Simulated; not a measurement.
Single-point calculation, with input and output: OsRu

System: OsRu (P-6m2, 2 atoms in the cell).
Method: DFT r2SCAN, scalar-relativistic, plane waves, PAW, no spin polarisation.

The structure derives from a Materials Project entry. It belongs to a series of runs on one base structure; here: states of the whole zone by energy, transport at constant relaxation time.

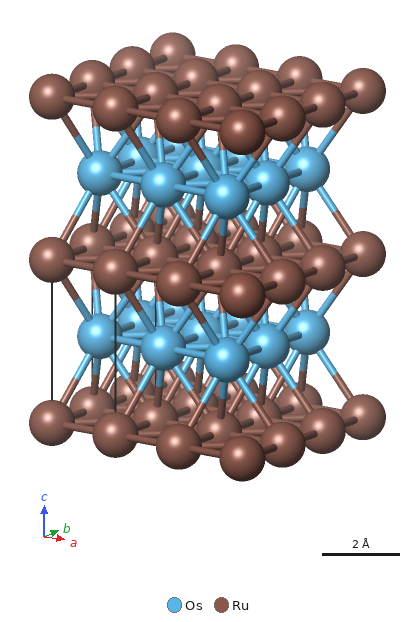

**Figure 1.** The structure (ball-and-stick view of the cell of the calculation, repeated 3 × 3 × 2, seen slightly off an axis). An atom can appear more than once, as a periodic image. Near neighbours in the periodic cell (some may lie outside the picture): Os has 6 Os at 2.73 Å and 6 Ru at 2.66 Å; Ru has 6 Os at 2.66 Å and 6 Ru at 2.73 Å.

### Key numbers

- outcome: converged
- space group (tolerance 0.01 Å): P-6m2 (187)
- electrons treated: 32
- free energy: −17288.3494 eV
- Fermi energy: 24.471 eV
- gap on the k-point mesh: none (metallic)
- pressure: −2.50 GPa
- largest force (length of the vector): under 0.001 eV/Å
- hardware: 4 threads of Arm Neoverse V1, 24 GiB of memory available, shared host
- wall time: 3.1 min (CPU time 11 min)
- peak memory: 1.2 GiB

### Remarks

Spin–orbit coupling is left out, which matters for Os.

### The input
```yaml
crystal:
  lattice:
    - [2.7270093849, 0.0, 0.0]
    - [-1.3635046924, 2.3616594037, 0.0]
    - [0.0, 0.0, 4.3003183659]
  atoms:
    - { symbol: Os, position: [0.3333333333, 0.6666666667, 0.5] }
    - { symbol: Ru, position: [0.0, 0.0, 0.0] }
basis:
  ecutwfc: 500
  ecutrho_ratio: 4
kpoints:
  mp_grid: { grid: [14, 14, 8] }
hamiltonian:
  xc: r2scan
scf:
  occupations: { method: gaussian, width: 0.05 }
output:
  forces: true
  stress: true
  eigenvalues: true
  states_by_energy: { minimum_broadening: 0.025 }
```

Command:
```bash
dft run input.yaml --threads 4 --pin off --max-ram 9216MiB --backend cpu --events-out ev --progress --plain --runs-dir out
```

### Log
```
Engine: dft, aarch64-unknown-linux-gnu
Pseudopotentials: kind: paw
Pseudopotential: Os, paw, valence charge 16, recommended cutoff 500 eV (meta_gga), Os.paw
Pseudopotential: Ru, paw, valence charge 16, recommended cutoff 500 eV (meta_gga), Ru.paw
Functional definition: r2SCAN
  parameter k0 = 0.174
  parameter k1 = 0.065
  parameter a1 = 4.9479
  exchange = r2scan_x(k0 = k0, k1 = k1, a1 = a1)
  correlation = r2scan_c
Crystal: 2 atoms, lattice volume = 27.695 Å³
Basis set: ecut = 500 eV, 687 PW (Γ), exchange–correlation on 80×80×128 points (64 copies of the dense FFT grid, shifted against one another)
Bands: 20, of which v1, the nominal top of the filled ones, is band 16 counted from 1 (15 counted from 0)
Symmetry: 12 space group operations
Space group: P-6m2 (ITA 187), of the structure as read, at distance tolerance 3.0e-5 Å
k-points: 120 of 1568 (time reversal used)
Non-local potential: Os, projectors of the file, l = 0: 3, l = 1: 2, l = 2: 2, l = 3: 1
Non-local potential: Ru, projectors of the file, l = 0: 3, l = 1: 2, l = 2: 2, l = 3: 1
PAW form: soft (Blöchl's): semilocal exchange-correlation on the pseudo side does not see the compensation charge
PAW frozen core: Os, regenerated for the run's functional (the file was generated under x = pbe(κ = 0.804, μ = 0.2195149727645171), c = pbe(β = 0.06672455060314922))
PAW frozen core: Ru, regenerated for the run's functional (the file was generated under x = pbe(κ = 0.804, μ = 0.2195149727645171), c = pbe(β = 0.06672455060314922))
PAW one-centre angular grid: Os, 590 points (default); XC on 160 Gauss nodes
PAW one-centre angular grid: Ru, 590 points (default); XC on 160 Gauss nodes
Initial density: superposition of atomic densities (neutral atoms: chi_scale 0, normalization atom), corrected by the library's trained network
Initial wavefunctions: pseudopotential atomic-orbital guess
Functional: x = r2scan, c = r2scan; τ floored in thin density (d = 2e-4 eV/Å³)
SCF iter   1: F=—  HF=-17288.327941 eV  |F-HF|=—  |Δ(HF+E_count)|=         —  Δρ=2.14e-2  dr2=2.08e-1  dr2_τ=4.41e-2  ethr=1.77e-3  ⟨swp⟩=4.8  Hψ=9603  notcnv=0
preconditioner: auto → none  [metal: Δε(μ)=0.019 eV  Ē_g=6.578 eV  σ=0.050 eV  W_gap=0.20  n_scr=8 (ndim 8)  ℏωp=28.2 eV  f_vac=0.000  D(μ)=2.44/eV (n_scr^D=34)  sad-step TF]
SCF iter   2: F=—  HF=-17288.348028 eV  |F-HF|=—  |Δ(HF+E_count)|=   2.01e-2  Δρ=1.15e-2  dr2=6.29e-2  dr2_τ=2.22e-2  ethr=6.52e-4  ⟨swp⟩=2.0  Hψ=3783  notcnv=0  defer=35
SCF iter   3: F=—  HF=-17288.346664 eV  |F-HF|=—  |Δ(HF+E_count)|=   1.36e-3  Δρ=4.55e-3  dr2=1.76e-3  dr2_τ=3.06e-4  ethr=1.97e-4  ⟨swp⟩=2.0  Hψ=2785  notcnv=0  defer=35
SCF iter   4: F=—  HF=-17288.349428 eV  |F-HF|=—  |Δ(HF+E_count)|=   2.76e-3  Δρ=9.19e-4  dr2=4.33e-4  dr2_τ=6.07e-5  ethr=5.52e-6  ⟨swp⟩=2.0  Hψ=4326  notcnv=0  defer=35
SCF iter   5: F=—  HF=-17288.349434 eV  |F-HF|=—  |Δ(HF+E_count)|=   5.61e-6  Δρ=2.65e-4  dr2=1.82e-5  dr2_τ=1.13e-6  ethr=1.35e-6  ⟨swp⟩=1.0  Hψ=2367  notcnv=0  defer=35
SCF iter   6: F=—  HF=-17288.349448 eV  |F-HF|=—  |Δ(HF+E_count)|=   1.37e-5  Δρ=7.83e-5  dr2=3.09e-6  dr2_τ=2.12e-7  ethr=5.69e-8  ⟨swp⟩=2.0  Hψ=3290  notcnv=0  defer=35
SCF iter   7: F=—  HF=-17288.349447 eV  |F-HF|=—  |Δ(HF+E_count)|=   2.17e-7  Δρ=3.13e-5  dr2=5.24e-7  dr2_τ=3.81e-8  ethr=9.65e-9  ⟨swp⟩=2.0  Hψ=3292  notcnv=0  defer=35
SCF iter   8: F=-17288.349447 eV  HF=-17288.349447 eV  |F-HF|=4.66e-10  |Δ(HF+E_count)|=   2.24e-8  Δρ=6.04e-6  dr2=3.73e-9  dr2_τ=9.20e-10  ethr=3.13e-10  ⟨swp⟩=5.4  Hψ=8371  notcnv=0
SCF 1 converged in 8 iterations: F = -17288.349447 eV  dr2 = 3.73e-9
  greatest PAW one-centre occupation: 1.000 electrons in one spin orbital (limit 2), on the Os atom at site 0 (counted from 0), in its partial waves of l = 0
```

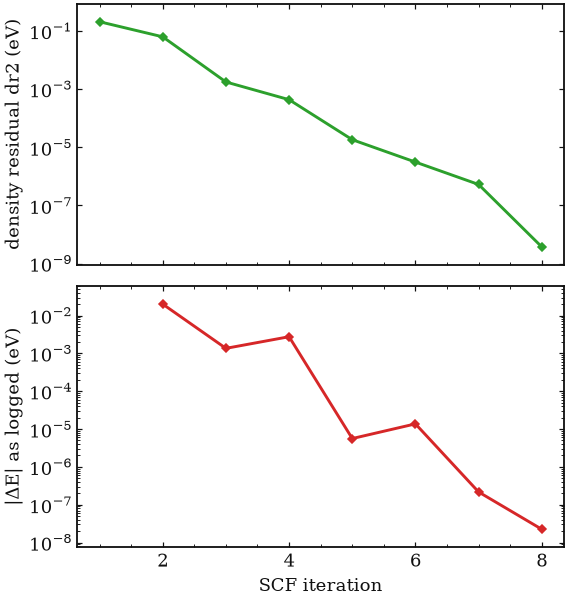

**Figure 2.** Convergence of the self-consistent field: density residual dr2 and size of the energy change against the SCF iteration. The residual falls at every step.

```
NSCF: frozen V_eff on 8 k-points
SCF converged after 8 iterations
Free energy (F): -17288.349447 eV
Harris-Foulkes:  -17288.349447 eV  (|F-HF|=4.66e-10)
Internal energy: -17288.347018 eV  (E = F + TS)
E sigma→0 (E₀):  -17288.348233 eV
Entropy (-TS):   -0.002429 eV (-1.215 meV/atom)
Fermi energy:    24.470613 eV
--- Per-component energies (eV) ---
  E_band       = -154.930857
  E_kinetic    = 1076.357238
  E_local      = -2051.309669  (includes V_loc(G=0)·N_el)
  E_nonlocal   = 341.230686
  E_hartree    = 733.626360
  E_xc         = -437.088419
  E_vxc        = -580.945328  (∫ρ·V_xc dr)
  E_paw        = -12517.670509  (= ΣΔE_a)
  E_vpaw       = -444.645068  (= ΣTr[D̂ρ^β])
  E_aug_tail   = -0.000052  (compensation charges beyond the density's cutoff)
  E_vtau       = 37.127997  (kinetic-family band-sum trace: ∫τ·v_τ [+ j·A + Jᵃ·Aᵃ] dr)
  E_ewald      = -4432.796685
  E_core_change = -0.695968  (= ΣΔE_core)
  E_smearing   = -0.002429  (= −TS)
  E_closure    = 0.000000  (closes the sum)
  Σ components = -17288.349447   (vs F -17288.349447, Δ=0.00e0)
--- Forces (eV/Å), atoms counted from 1 ---
  atom   1  Os    -0.00000000    -0.00000000     0.00000000
  atom   2  Ru     0.00000000     0.00000000     0.00000000
  max |Σ_I F_I| component: 1.85e-17 eV/Å
--- Stress (GPa, compression-positive) ---
       -2.472278       0.000000       0.000000
        0.000000      -2.472278       0.000000
        0.000000       0.000000      -2.560774
  P = ⅓ Tr σ = -2.5018 GPa (-25.018 kbar)
--- Band table (eV; the first three rows and the last of 120) ---
  k-point 0: bands = ["-64.0457", "-50.8286", "-22.9944", "-22.4282", "-22.4282", "-19.9655", "-19.6016", "-19.6016", "14.3288", "17.4238", "21.5474", "21.5474", "21.8182", "22.3511", "22.3511", "22.8990", "22.8990", "25.1524", "25.9893", "25.9893"]
  k-point 1: bands = ["-64.0456", "-50.8288", "-22.9780", "-22.4279", "-22.4279", "-19.9871", "-19.6021", "-19.6021", "14.4996", "17.4929", "21.4288", "21.4288", "21.7138", "22.2338", "22.2338", "23.1759", "23.1759", "24.5411", "26.0061", "26.0061"]
  k-point 2: bands = ["-64.0456", "-50.8293", "-22.9373", "-22.4269", "-22.4269", "-20.0401", "-19.6033", "-19.6033", "14.9638", "17.6745", "21.2634", "21.2634", "21.4503", "21.9522", "21.9522", "23.2134", "23.7887", "23.7887", "25.9744", "25.9744"]
  k-point 119: bands = ["-63.9691", "-50.7116", "-23.0835", "-22.9471", "-22.7925", "-20.1457", "-20.0342", "-19.9391", "18.8445", "18.9151", "19.8062", "19.9350", "21.0677", "21.4505", "23.1226", "23.2521", "25.8303", "26.1798", "32.3349", "32.9817"]
```
